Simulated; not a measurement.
**SiH₂O (triplet): PBE, r2SCAN, B97M-V, PBE0, B3LYP, r2SCAN0 over a scan of the distance O1–H3 along a hydrogen transfer, cc-pVTZ**

Aim: run SiH₂O (triplet) with these functionals over a scan of the distance O1–H3 along a hydrogen transfer, and hold them against the top wave-function level at the same points.

Computed with an electronic-structure code, Gaussian basis. Level: cc-pVTZ, all electrons in the functionals.

The runs, in order: PBE, r2SCAN, B97M-V, PBE0, B3LYP, r2SCAN0, at 0.960 Å; 1.054 Å; 1.244 Å; 1.434 Å; 1.624 Å.

4 further runs of the same task are left out: 4 for a known fault of the program.

## (1) The system

The geometry derives from fragments relaxed apart (PBE0/def2-TZVP) and kept rigid, so it is no stationary point. A hydrogen atom is moved between rigid fragments.

4 atoms, charge 0, spin multiplicity 3.

Atoms are counted from 1 here; the program's logs count them from 0.

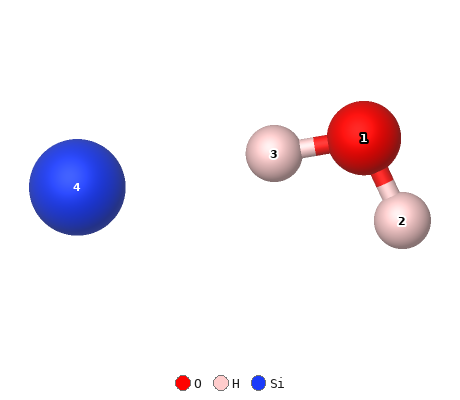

The structure; oxygen red, hydrogen pink, silicon blue; atoms are numbered from 1 in the order of the file.

Coordinates:

| atom | x (Å) | y (Å) | z (Å) |
| --- | --- | --- | --- |
| O1 | -0.9436 | -0.2316 | 0.0000 |
| H2 | -1.1929 | 0.6949 | 0.0000 |
| H3 | 0.0160 | -0.2316 | 0.0000 |
| Si4 | 2.1204 | -0.2316 | 0.0000 |

No dispersion term is added; B97M-V holds VV10 nonlocal correlation. B3LYP takes the VWN-RPA correlation.

The geometry shown and the zero of energy belong to the point 0.960 Å. The yardstick, UCCSDT(Q), and other wave-function levels (R restricted, U unrestricted, valence and pair active spaces) come from earlier runs.

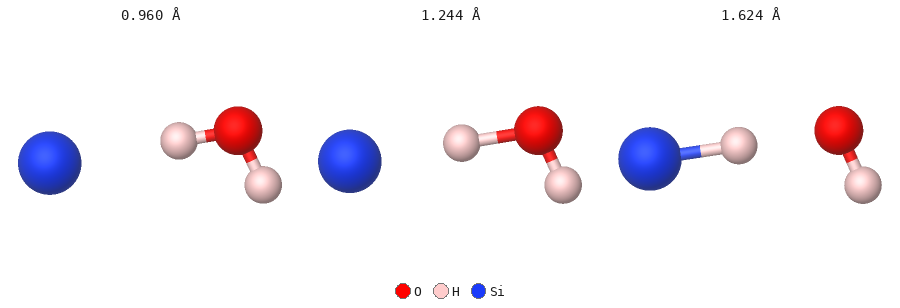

Three points of the scan; sticks are drawn by distance.

## (2) PBE, 0.960 Å

in.yaml

```yaml
crystal:
  periodic: [false, false, false]
  atoms:
    - {symbol: O, position_ang: [-0.943555, -0.231644, 0.000000]}
    - {symbol: H, position_ang: [-1.192864, 0.694932, 0.000000]}
    - {symbol: H, position_ang: [0.015974, -0.231644, 0.000000]}
    - {symbol: Si, position_ang: [2.120445, -0.231644, 0.000000]}
basis:
  gaussian: {orbitals: cc-pVTZ}
magnetization: {spin_polarized: true, initial_magnetization: 2}
hamiltonian: {xc: {name: PBE}}
output: {orbitals: {seedname: orbitals}}
```

Started as:

```console
dft run in.yaml --threads 1 --pin off --events-out ev --progress --plain --max-ram 4096MiB --backend cpu
```

Standard output (excerpt; [...] marks lines left out):

```text
Functional definition: PBE
  name "PBE"
  cite "Perdew, Burke & Ernzerhof, Phys. Rev. Lett. 77, 3865 (1996) doi:10.1103/PhysRevLett.77.3865"
  parent pbe
[...]
562 factors; their error is unknown
[...]
mean field -9948.46423861 eV, -365.5993174577 hartree, gradient 9.4e-6 eV, S^2 2.004634; 6 other end points of the search recorded, 0 dependent functions left out
reference -9948.46426931 eV, -365.5993185859 hartree; 13, 11 occupied and 79, 81 virtual orbitals, 562 factors
Total energy: -9948.46426931 eV, -365.5993185859 hartree
```

Wall time 7.5 s (1 thread of AMD EPYC 7R13, shared host).

From the report: ⟨S²⟩ of the determinant 2.005 (pure triplet: 2.00).

## (3) PBE, 1.054 Å

in.yaml

```yaml
crystal:
  periodic: [false, false, false]
  atoms:
    - {symbol: O, position_ang: [-0.967173, -0.231644, 0.000000]}
    - {symbol: H, position_ang: [-1.216482, 0.694932, 0.000000]}
    - {symbol: H, position_ang: [0.086827, -0.231644, 0.000000]}
    - {symbol: Si, position_ang: [2.096827, -0.231644, 0.000000]}
basis:
  gaussian: {orbitals: cc-pVTZ}
magnetization: {spin_polarized: true, initial_magnetization: 2}
hamiltonian: {xc: {name: PBE}}
output: {orbitals: {seedname: orbitals}}
```

Same command.

Standard output (excerpt; [...] marks lines left out):

```text
Functional definition: PBE
  name "PBE"
  cite "Perdew, Burke & Ernzerhof, Phys. Rev. Lett. 77, 3865 (1996) doi:10.1103/PhysRevLett.77.3865"
  parent pbe
[...]
562 factors; their error is unknown
[...]
mean field -9948.39482229 eV, -365.5967664549 hartree, gradient 1.2e-6 eV, S^2 2.004940; 6 other end points of the search recorded, 0 dependent functions left out
reference -9948.39485289 eV, -365.5967675795 hartree; 13, 11 occupied and 79, 81 virtual orbitals, 562 factors
Total energy: -9948.39485289 eV, -365.5967675795 hartree
```

It took 7.5 s on 1 thread of AMD EPYC 7R13, shared host.

From the report: ⟨S²⟩ of the determinant 2.005 (pure triplet: 2.00).

From 0.960 Å: +0.069 eV.

## (4) PBE, 1.244 Å

in.yaml

```yaml
crystal:
  periodic: [false, false, false]
  atoms:
    - {symbol: O, position_ang: [-1.014673, -0.231644, 0.000000]}
    - {symbol: H, position_ang: [-1.263982, 0.694932, 0.000000]}
    - {symbol: H, position_ang: [0.229327, -0.231644, 0.000000]}
    - {symbol: Si, position_ang: [2.049327, -0.231644, 0.000000]}
basis:
  gaussian: {orbitals: cc-pVTZ}
magnetization: {spin_polarized: true, initial_magnetization: 2}
hamiltonian: {xc: {name: PBE}}
output: {orbitals: {seedname: orbitals}}
```

Launched as before.

Standard output (excerpt; [...] marks lines left out):

```text
Functional definition: PBE
  name "PBE"
  cite "Perdew, Burke & Ernzerhof, Phys. Rev. Lett. 77, 3865 (1996) doi:10.1103/PhysRevLett.77.3865"
  parent pbe
[...]
562 factors; their error is unknown
[...]
mean field -9947.82343213 eV, -365.5757682540 hartree, gradient 6.9e-6 eV, S^2 2.006092; 7 other end points of the search recorded, 0 dependent functions left out
reference -9947.82346236 eV, -365.5757693648 hartree; 13, 11 occupied and 79, 81 virtual orbitals, 562 factors
Total energy: -9947.82346236 eV, -365.5757693648 hartree
```

It took 8 s on 1 thread of AMD EPYC 7R13, shared host.

From the report: ⟨S²⟩ of the determinant 2.006 (pure triplet: 2.00).

From 0.960 Å: +0.641 eV.

## (5) PBE, 1.434 Å

in.yaml

```yaml
crystal:
  periodic: [false, false, false]
  atoms:
    - {symbol: O, position_ang: [-1.062173, -0.231644, 0.000000]}
    - {symbol: H, position_ang: [-1.311482, 0.694932, 0.000000]}
    - {symbol: H, position_ang: [0.371827, -0.231644, 0.000000]}
    - {symbol: Si, position_ang: [2.001827, -0.231644, 0.000000]}
basis:
  gaussian: {orbitals: cc-pVTZ}
magnetization: {spin_polarized: true, initial_magnetization: 2}
hamiltonian: {xc: {name: PBE}}
output: {orbitals: {seedname: orbitals}}
```

The command is unchanged.

Standard output (excerpt; [...] marks lines left out):

```text
Functional definition: PBE
  name "PBE"
  cite "Perdew, Burke & Ernzerhof, Phys. Rev. Lett. 77, 3865 (1996) doi:10.1103/PhysRevLett.77.3865"
  parent pbe
[...]
562 factors; their error is unknown
[...]
mean field -9947.28881106 eV, -365.5561212918 hartree, gradient 4.9e-6 eV, S^2 2.006485; 10 other end points of the search recorded, 0 dependent functions left out
reference -9947.28884084 eV, -365.5561223864 hartree; 13, 11 occupied and 79, 81 virtual orbitals, 562 factors
Total energy: -9947.28884084 eV, -365.5561223864 hartree
```

Wall time 8 s (1 thread of AMD EPYC 7R13, shared host).

From the report: ⟨S²⟩ of the determinant 2.006 (pure triplet: 2.00).

From 0.960 Å: +1.175 eV.

## (6) PBE, 1.624 Å

in.yaml

```yaml
crystal:
  periodic: [false, false, false]
  atoms:
    - {symbol: O, position_ang: [-1.109673, -0.231644, 0.000000]}
    - {symbol: H, position_ang: [-1.358982, 0.694932, 0.000000]}
    - {symbol: H, position_ang: [0.514327, -0.231644, 0.000000]}
    - {symbol: Si, position_ang: [1.954327, -0.231644, 0.000000]}
basis:
  gaussian: {orbitals: cc-pVTZ}
magnetization: {spin_polarized: true, initial_magnetization: 2}
hamiltonian: {xc: {name: PBE}}
output: {orbitals: {seedname: orbitals}}
```

Launched as before.

Standard output (excerpt; [...] marks lines left out):

```text
Functional definition: PBE
  name "PBE"
  cite "Perdew, Burke & Ernzerhof, Phys. Rev. Lett. 77, 3865 (1996) doi:10.1103/PhysRevLett.77.3865"
  parent pbe
[...]
562 factors; their error is unknown
[...]
mean field -9946.77142942 eV, -365.5371078675 hartree, gradient 6.9e-6 eV, S^2 2.005820; 12 other end points of the search recorded, 0 dependent functions left out
reference -9946.77145908 eV, -365.5371089573 hartree; 13, 11 occupied and 79, 81 virtual orbitals, 562 factors
Total energy: -9946.77145908 eV, -365.5371089573 hartree
```

Run time: 9 s. Hardware: 1 thread of AMD EPYC 7R13, shared host.

From the report: ⟨S²⟩ of the determinant 2.006 (pure triplet: 2.00).

From 0.960 Å: +1.693 eV.

## (7) r2SCAN, 0.960 Å

in.yaml

```yaml
crystal:
  periodic: [false, false, false]
  atoms:
    - {symbol: O, position_ang: [-0.943555, -0.231644, 0.000000]}
    - {symbol: H, position_ang: [-1.192864, 0.694932, 0.000000]}
    - {symbol: H, position_ang: [0.015974, -0.231644, 0.000000]}
    - {symbol: Si, position_ang: [2.120445, -0.231644, 0.000000]}
basis:
  gaussian: {orbitals: cc-pVTZ}
magnetization: {spin_polarized: true, initial_magnetization: 2}
hamiltonian: {xc: {name: r2SCAN}}
```

Launched as before.

Standard output (excerpt; [...] marks lines left out):

```text
Functional definition: r2SCAN
  name "r2SCAN"
  cite "Furness, Kaplan, Ning, Perdew & Sun, J. Phys. Chem. Lett. 11, 8208 (2020) doi:10.1021/acs.jpclett.0c02405"
  cite "Furness, Kaplan, Ning, Perdew & Sun, J. Phys. Chem. Lett. 11, 9248 (2020) doi:10.1021/acs.jpclett.0c03077"
  parent r2scan
[...]
562 factors; their error is unknown
[...]
mean field -9952.86962564 eV, -365.7612124449 hartree, gradient 1.4e-6 eV, S^2 2.009781; 6 other end points of the search recorded, 0 dependent functions left out
reference -9952.86963593 eV, -365.7612128229 hartree; 13, 11 occupied and 79, 81 virtual orbitals, 562 factors
Total energy: -9952.86963593 eV, -365.7612128229 hartree
```

Wall time 21 s (1 thread of AMD EPYC 7R13, shared host).

From the report: ⟨S²⟩ of the determinant 2.010 (pure triplet: 2.00).

## (8) r2SCAN, 1.054 Å

in.yaml

```yaml
crystal:
  periodic: [false, false, false]
  atoms:
    - {symbol: O, position_ang: [-0.967173, -0.231644, 0.000000]}
    - {symbol: H, position_ang: [-1.216482, 0.694932, 0.000000]}
    - {symbol: H, position_ang: [0.086827, -0.231644, 0.000000]}
    - {symbol: Si, position_ang: [2.096827, -0.231644, 0.000000]}
basis:
  gaussian: {orbitals: cc-pVTZ}
magnetization: {spin_polarized: true, initial_magnetization: 2}
hamiltonian: {xc: {name: r2SCAN}}
```

Launched as before.

Standard output (excerpt; [...] marks lines left out):

```text
Functional definition: r2SCAN
  name "r2SCAN"
  cite "Furness, Kaplan, Ning, Perdew & Sun, J. Phys. Chem. Lett. 11, 8208 (2020) doi:10.1021/acs.jpclett.0c02405"
  cite "Furness, Kaplan, Ning, Perdew & Sun, J. Phys. Chem. Lett. 11, 9248 (2020) doi:10.1021/acs.jpclett.0c03077"
  parent r2scan
[...]
562 factors; their error is unknown
[...]
mean field -9952.75759765 eV, -365.7570954922 hartree, gradient 1.2e-6 eV, S^2 2.009948; 6 other end points of the search recorded, 0 dependent functions left out
reference -9952.75760796 eV, -365.7570958712 hartree; 13, 11 occupied and 79, 81 virtual orbitals, 562 factors
Total energy: -9952.75760796 eV, -365.7570958712 hartree
```

It took 16 s on 1 thread of AMD EPYC 7R13, shared host.

From the report: ⟨S²⟩ of the determinant 2.010 (pure triplet: 2.00).

From 0.960 Å: +0.112 eV.

## (9) r2SCAN, 1.244 Å

in.yaml

```yaml
crystal:
  periodic: [false, false, false]
  atoms:
    - {symbol: O, position_ang: [-1.014673, -0.231644, 0.000000]}
    - {symbol: H, position_ang: [-1.263982, 0.694932, 0.000000]}
    - {symbol: H, position_ang: [0.229327, -0.231644, 0.000000]}
    - {symbol: Si, position_ang: [2.049327, -0.231644, 0.000000]}
basis:
  gaussian: {orbitals: cc-pVTZ}
magnetization: {spin_polarized: true, initial_magnetization: 2}
hamiltonian: {xc: {name: r2SCAN}}
output: {forces: true}
```

The command is unchanged.

Standard output:

```text
Functional definition: r2SCAN
  name "r2SCAN"
  cite "Furness, Kaplan, Ning, Perdew & Sun, J. Phys. Chem. Lett. 11, 8208 (2020) doi:10.1021/acs.jpclett.0c02405"
  cite "Furness, Kaplan, Ning, Perdew & Sun, J. Phys. Chem. Lett. 11, 9248 (2020) doi:10.1021/acs.jpclett.0c03077"
  parent r2scan
  parameter k0 = 0.174
  parameter k1 = 0.065
  parameter a1 = 4.9479
  exchange = r2scan_x(k0 = k0, k1 = k1, a1 = a1)
  correlation = r2scan_c
562 factors; their error is unknown
mean field evaluation 1: about -9945.5266 eV, gradient 4.2e1 eV
mean field evaluation 2: about -9781.6283 eV, gradient 1.3e2 eV
mean field evaluation 4: about -9951.3740 eV, gradient 1.0e1 eV
mean field evaluation 8: about -9952.1526 eV, gradient 8.8e-2 eV
mean field evaluation 16: about -9952.1238 eV, gradient 4.2e-4 eV
mean field evaluation 32: about -9951.9751 eV, gradient 1.2e0 eV
mean field evaluation 64: about -9951.0854 eV, gradient 9.3e0 eV
mean field -9952.12381953 eV, -365.7338045758 hartree, gradient 1.5e-6 eV, S^2 2.011849; 6 other end points of the search recorded, 0 dependent functions left out
the calculation of the forces begins
reference -9952.12382985 eV, -365.7338049552 hartree; 13, 11 occupied and 79, 81 virtual orbitals, 562 factors
Total energy: -9952.12382985 eV, -365.7338049552 hartree
Atom 0 at    -1.014673    -0.231644     0.000000 Å, force     2.873186    -0.647934     0.000000 eV/Å
Atom 1 at    -1.263982     0.694932     0.000000 Å, force     0.245542     0.410111    -0.000000 eV/Å
Atom 2 at     0.229327    -0.231644     0.000000 Å, force    -3.415758     0.219194     0.000000 eV/Å
Atom 3 at     2.049327    -0.231644     0.000000 Å, force     0.297030     0.018629    -0.000000 eV/Å
Dipole moment:     0.421233     0.278305    -0.000000 e Å
```

It took 15 s on 1 thread of AMD EPYC 7R13, shared host.

From the report: ⟨S²⟩ of the determinant 2.012 (pure triplet: 2.00).

From 0.960 Å: +0.746 eV.

## (10) r2SCAN, 1.434 Å

in.yaml

```yaml
crystal:
  periodic: [false, false, false]
  atoms:
    - {symbol: O, position_ang: [-1.062173, -0.231644, 0.000000]}
    - {symbol: H, position_ang: [-1.311482, 0.694932, 0.000000]}
    - {symbol: H, position_ang: [0.371827, -0.231644, 0.000000]}
    - {symbol: Si, position_ang: [2.001827, -0.231644, 0.000000]}
basis:
  gaussian: {orbitals: cc-pVTZ}
magnetization: {spin_polarized: true, initial_magnetization: 2}
hamiltonian: {xc: {name: r2SCAN}}
```

Same command.

Standard output (excerpt; [...] marks lines left out):

```text
Functional definition: r2SCAN
  name "r2SCAN"
  cite "Furness, Kaplan, Ning, Perdew & Sun, J. Phys. Chem. Lett. 11, 8208 (2020) doi:10.1021/acs.jpclett.0c02405"
  cite "Furness, Kaplan, Ning, Perdew & Sun, J. Phys. Chem. Lett. 11, 9248 (2020) doi:10.1021/acs.jpclett.0c03077"
  parent r2scan
[...]
562 factors; their error is unknown
[...]
mean field -9951.59066301 eV, -365.7142114350 hartree, gradient 2.8e-6 eV, S^2 2.015112; 6 other end points of the search recorded, 0 dependent functions left out
reference -9951.59067321 eV, -365.7142118101 hartree; 13, 11 occupied and 79, 81 virtual orbitals, 562 factors
Total energy: -9951.59067321 eV, -365.7142118101 hartree
```

It took 15 s on 1 thread of AMD EPYC 7R13, shared host.

From the report: ⟨S²⟩ of the determinant 2.015 (pure triplet: 2.00).

From 0.960 Å: +1.279 eV.

## (11) r2SCAN, 1.624 Å

in.yaml

```yaml
crystal:
  periodic: [false, false, false]
  atoms:
    - {symbol: O, position_ang: [-1.109673, -0.231644, 0.000000]}
    - {symbol: H, position_ang: [-1.358982, 0.694932, 0.000000]}
    - {symbol: H, position_ang: [0.514327, -0.231644, 0.000000]}
    - {symbol: Si, position_ang: [1.954327, -0.231644, 0.000000]}
basis:
  gaussian: {orbitals: cc-pVTZ}
magnetization: {spin_polarized: true, initial_magnetization: 2}
hamiltonian: {xc: {name: r2SCAN}}
output: {forces: true}
```

Launched as before.

Standard output:

```text
Functional definition: r2SCAN
  name "r2SCAN"
  cite "Furness, Kaplan, Ning, Perdew & Sun, J. Phys. Chem. Lett. 11, 8208 (2020) doi:10.1021/acs.jpclett.0c02405"
  cite "Furness, Kaplan, Ning, Perdew & Sun, J. Phys. Chem. Lett. 11, 9248 (2020) doi:10.1021/acs.jpclett.0c03077"
  parent r2scan
  parameter k0 = 0.174
  parameter k1 = 0.065
  parameter a1 = 4.9479
  exchange = r2scan_x(k0 = k0, k1 = k1, a1 = a1)
  correlation = r2scan_c
562 factors; their error is unknown
mean field evaluation 1: about -9941.0566 eV, gradient 4.7e1 eV
mean field evaluation 2: about -9731.3473 eV, gradient 1.3e2 eV
mean field evaluation 4: about -9899.6812 eV, gradient 7.2e1 eV
mean field evaluation 8: about -9951.1528 eV, gradient 1.4e0 eV
mean field evaluation 16: about -9951.1380 eV, gradient 5.8e-4 eV
mean field evaluation 32: about -9951.0886 eV, gradient 4.9e-3 eV
mean field evaluation 64: about -9951.1380 eV, gradient 6.3e-6 eV
mean field -9951.13802903 eV, -365.6975774431 hartree, gradient 6.3e-6 eV, S^2 2.013852; 6 other end points of the search recorded, 0 dependent functions left out
the calculation of the forces begins
reference -9951.13803907 eV, -365.6975778120 hartree; 13, 11 occupied and 79, 81 virtual orbitals, 562 factors
Total energy: -9951.13803907 eV, -365.6975778120 hartree
Atom 0 at    -1.109673    -0.231644     0.000000 Å, force     0.607976    -0.776972    -0.000000 eV/Å
Atom 1 at    -1.358982     0.694932     0.000000 Å, force     0.135912     0.618317     0.000000 eV/Å
Atom 2 at     0.514327    -0.231644     0.000000 Å, force    -3.103312     0.143079     0.000000 eV/Å
Atom 3 at     1.954327    -0.231644     0.000000 Å, force     2.359425     0.015576    -0.000000 eV/Å
Dipole moment:     0.277041     0.281288     0.000000 e Å
```

Run time: 13 s. Hardware: 1 thread of AMD EPYC 7R13, shared host.

From the report: ⟨S²⟩ of the determinant 2.014 (pure triplet: 2.00).

From 0.960 Å: +1.732 eV.

(Continued in part 2 of 3.)
